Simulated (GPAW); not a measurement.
# RPBE/real-space grid (scalar-relativistic datasets) run of H2CO (formaldehyde)

We compute the atomisation energy of H2CO (formaldehyde). The job is set up through an ASE script.

Program for the calculation: GPAW 26.7.0.

1 further run of the same task is left out (it didn't finish). Runs told in other sessions of the task aren't counted.

**The experiment to reproduce.**

NIST CCCBDB quotes, for the gas: dipole moment 2.33 D.

The results are compared with them further down.

## Step 1: The system as given

H2CO: 4 atoms, total charge 0, spin state singlet. As SMILES, `C=O`. The shape is that of a PBE0-D4/def2-TZVP optimisation.

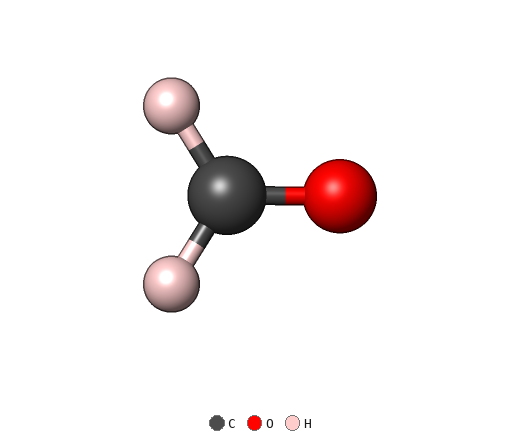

Viewed from a chosen angle; carbon dark grey, oxygen red, hydrogen pink.

## Step 2: The atomisation energy at RPBE/real-space grid (scalar-relativistic datasets)

run_atomise.py reads:

```python
from ase import Atoms
from ase.io.zmatrix import parse_zmatrix
from gpaw import GPAW

# Structure
zmat = """
C
O 1 r2
H 1 r3 2 a3
H 1 r4 3 a4 2 d4
"""
values = dict(r2=1.195366, r3=1.108684, a3=122.0273, r4=1.108774, a4=115.9503, d4=179.9965)
atoms = parse_zmatrix(zmat, defs=values)
atoms.center(vacuum=4.5)

# GPAW settings
dft = GPAW(mode="fd", h=0.18, xc="RPBE", maxiter=100, symmetry="off", txt="-")
atoms.calc = dft

xcs = ["GGA_X_N12+GGA_C_N12", "MGGA_X_MS2+GGA_C_REGTPSS", "PW91", "LDA_X+LDA_C_VWN"]
e = atoms.get_potential_energy()
e_mol = {"RPBE": e}
for xc in xcs:
    e_mol[xc] = e + dft.get_xc_difference(xc)

# Free atoms in the same box, Hund's rule
e_atom = {}
for symbol in sorted(set(atoms.symbols)):
    atom = Atoms(symbol, cell=atoms.cell, pbc=atoms.pbc)
    atom.center()
    atom.calc = GPAW(mode="fd",
                     h=0.18,
                     symmetry="off",
                     hund=True,
                     xc="RPBE",
                     maxiter=150,
                     txt=f'{symbol}_atom.txt')
    e = atom.get_potential_energy()
    e_atom[symbol] = {"RPBE": e}
    for xc in xcs:
        e_atom[symbol][xc] = e + atom.calc.get_xc_difference(xc)

atomisation = {xc: sum(e_atom[x][xc] for x in atoms.symbols) - e_mol[xc] for xc in e_mol}
for xc, de in atomisation.items():
    print(f'{xc:32} {de:9.3f} eV')
```

The run is started by

```bash
$ OMP_NUM_THREADS=1 python run_atomise.py
```

Output:

```text
[...]
Number of symmetries: 1
[...]
  Number of IBZ points: 1
[...]
Spin-components: 1 (collinear spins)
Bands:           10
[...]
  Valence electrons: 12.0
[...]
  Grid points: [60 60 52]
  Charge: 0.0  # |e|
[...]
    cutoffs:
[...]
occupation numbers:
  # Zero width
[...]
xc functional:
  name: RPBE with 2 nearest neighbor stencil
[...]
|iter     |     time |      energy | eigst |  dens |
[...]
|iter:   1| 00:00:02 |  -23.648053 | +1.28 |       |
[...]
|iter:  13| 00:00:11 |  -21.941160c| -7.55c| -5.42c|
Converged in 13 steps
[...]
Energy contributions relative to reference atoms: (reference = -3097.668043)
Energy contributions:
  Kinetic:          25.999766
  Coulomb:         -29.124305
  Zero:              0.548742
  External:          0.000000
  Xc:              -19.365363
  Entropy:           0.000000
  Spinorbit:         0.000000
  ----------------------------
  Free energy:     -21.941160
  Extrapolated:    -21.941160
dipole moment: (-0.455981, 0.000024, 0.000005)  # |e|*Ang
Fermi level: -4.383
Eigenvalues  # (at kpt = [0.000, 0.000, 0.000])
| band index |      eig [eV] | occ [0-2] |
|------------|---------------|-----------|
|          0 |       -26.845 |     2.000 |
|          1 |       -15.719 |     2.000 |
|          2 |       -12.184 |     2.000 |
|          3 |       -11.001 |     2.000 |
|          4 |       -10.113 |     2.000 |
|          5 |        -6.237 |     2.000 |
|          6 |        -2.528 |     0.000 |
|          7 |        -0.253 |     0.000 |
|          8 |         0.710 |     0.000 |
|          9 |         0.713 |     0.000 |
Gap: 3.709 eV
Transition (v -> c):
[...]
vacuum-level: 0.000  # V
RPBE                                16.122 eV
GGA_X_N12+GGA_C_N12                 16.360 eV
MGGA_X_MS2+GGA_C_REGTPSS            16.146 eV
PW91                                16.774 eV
LDA_X+LDA_C_VWN                     18.839 eV
```

Wall time 71 s (1 thread of Arm Neoverse V2, shared host); peak memory 1.3 GiB.

## Step 3: Summary of results

At RPBE/real-space grid (scalar-relativistic datasets):

| quantity | value |
| --- | --- |
| energy as printed (from the program's reference atoms) | -21.9412 eV |
| dipole moment | 2.19 D |
| HOMO energy | -6.24 eV |
| LUMO energy | -2.53 eV |
| HOMO–LUMO gap | 3.71 eV |
| atomisation energy (program's own) | 16.12 eV |

The measured dipole moment is 2.33 D (NIST CCCBDB); the computed value is 0.14 D (6 %) too low.
